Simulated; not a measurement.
# Si on the Al site in AlN: how the atoms around it move

Si on the Al site in AlN, a crystal with space group P6₃mc: neutral, in a supercell of 72 atoms whose total spin moment was set to 1 μB. The atoms were relaxed with PBE.

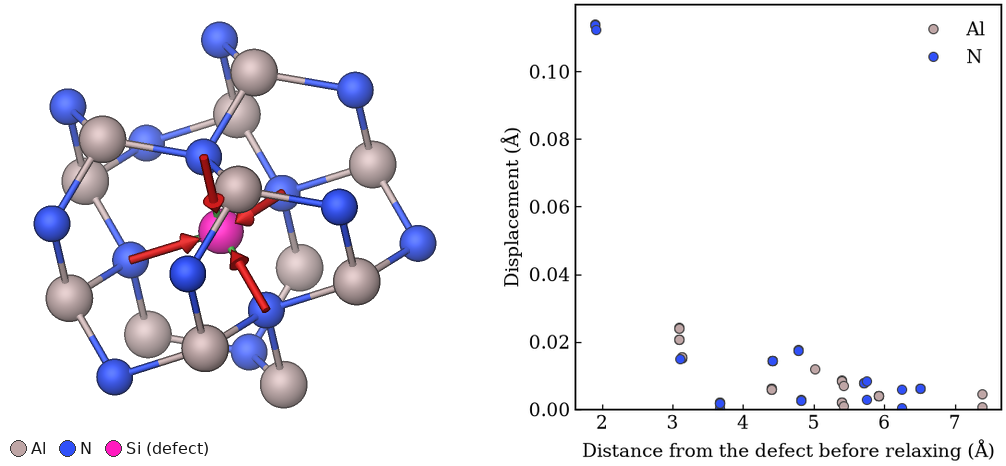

Left: the surroundings of the defect before relaxing, with arrows 13 times as long as the displacements. Right: how far each other atom moves.

The nearest neighbours of the Si atom are four N. Their distance from it shrinks from 1.91 to 1.79 Å on average. The largest displacement of another atom is 0.11 Å; beyond 4.7 Å, half the shortest distance between a defect and its periodic image, no atom moves by more than 0.02 Å.

Cost of the run (relaxation of atoms, PBE, spin-polarised, Al35SiN36, 72 atoms, k-mesh 1×1×1, cutoff 420 eV): 27 s of wall time on 4 threads of Arm Neoverse V2, shared host.
